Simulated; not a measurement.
# NbRu3: which structure is lowest, part 3 of 3

2 trial structures of NbRu3 are relaxed, then compared.

DFT PBE, scalar-relativistic, plane waves, PAW.

### 7 Ranking

The summary covers parts 1 to 3.

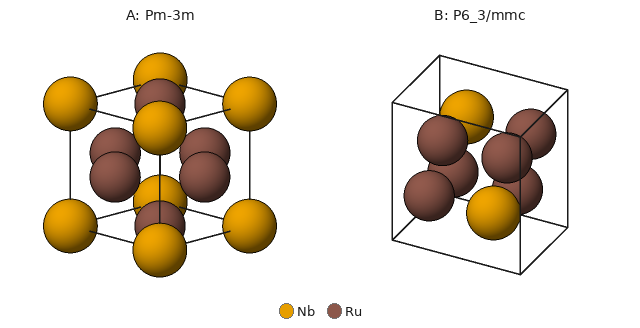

The relaxed structures, one cell each, at one scale.

Formation energies count from the elements, computed with the same settings in runs not shown here.

```
candidate                                                                start  space group at the end  atoms  volume (Å³/atom)  energy above the lowest (meV/atom)  gap on the mesh (eV)  formation energy (eV/atom)
        A                 structure reported for this formula (Pm-3m, No. 221)                   Pm-3m      4             14.76                                 0.0                  0.00                      -0.133
        B  structure listed in a database for this formula (P6_3/mmc, No. 194)                P6_3/mmc      8             14.78                                 7.3                  0.00                      -0.126
```

**Reading.** The lowest is A, in Pm-3m; B follows 7 meV/atom higher. Other structures, not tried here, may lie lower. With -0.13 eV/atom the lowest lies under the elements, which doesn't yet make it stable against other compounds of them.

Wall time of the runs with 4 to 8 atoms in the input, where recorded: PBE single point (2 runs), 0.72 to 2.6 s each; PBE cell relaxation (2 runs), 14 to 80 s each. They ran on one thread of AMD EPYC 9B45 (Zen 5). This isn't a like-for-like benchmark. The hosts were shared with other jobs. The program was a development build.
